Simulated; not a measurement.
# AlGaN₂: electron bands

AlGaN₂ (space group P3m1, No. 156), a = 3.119 Å and c = 5.053 Å. These bands were taken from an r²SCAN calculation by the program (a plane-wave cutoff of 500 eV and 9 × 9 × 6 k-points). Dots are the computed points. Zero is the top of the valence band.

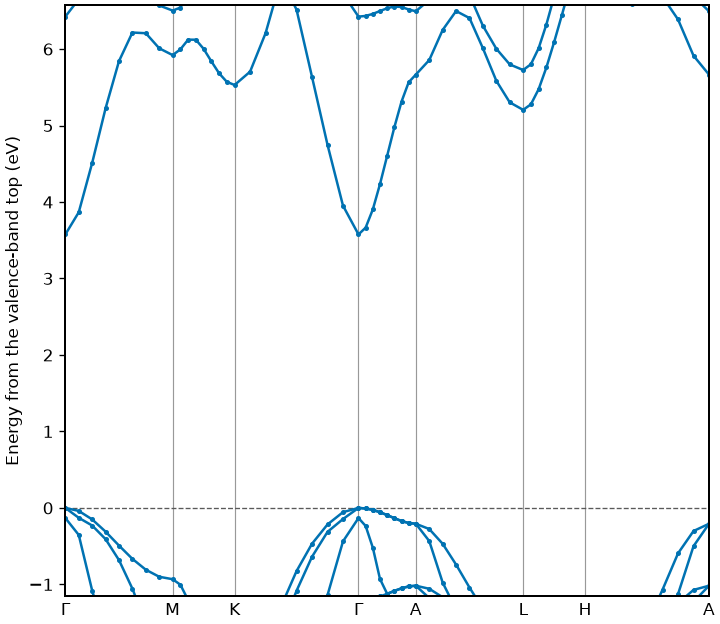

Both band edges lie at Γ on this path. The gap is 3.58 eV and direct on this path, to within 0.01 eV. Whether AlGaN₂ takes this structure at room conditions isn't tested here.

```
point  highest filled (eV)  lowest empty (eV)  difference (eV)
    Γ                 0.00               3.58             3.58
    M                −0.93               5.92             6.85
    K                −2.77               5.53             8.30
    A                −0.21               5.67             5.87
    L                −1.51               5.21             6.71
    H                −1.17               7.43             8.60
```

Some of these levels lie outside the frame of the plot.

Wall times of the underlying runs (r2SCAN, AlGaN2, 4 atoms, k-mesh 9×9×6, cutoff 500 eV), all on 2 threads of Arm Neoverse V2, shared host:

| run | dense mesh | wall time |
| --- | --- | --- |
| SCF | – | 5.5 s |
| SCF, dense-mesh levels and bands, from a saved state | 18×18×10 | 21 s |
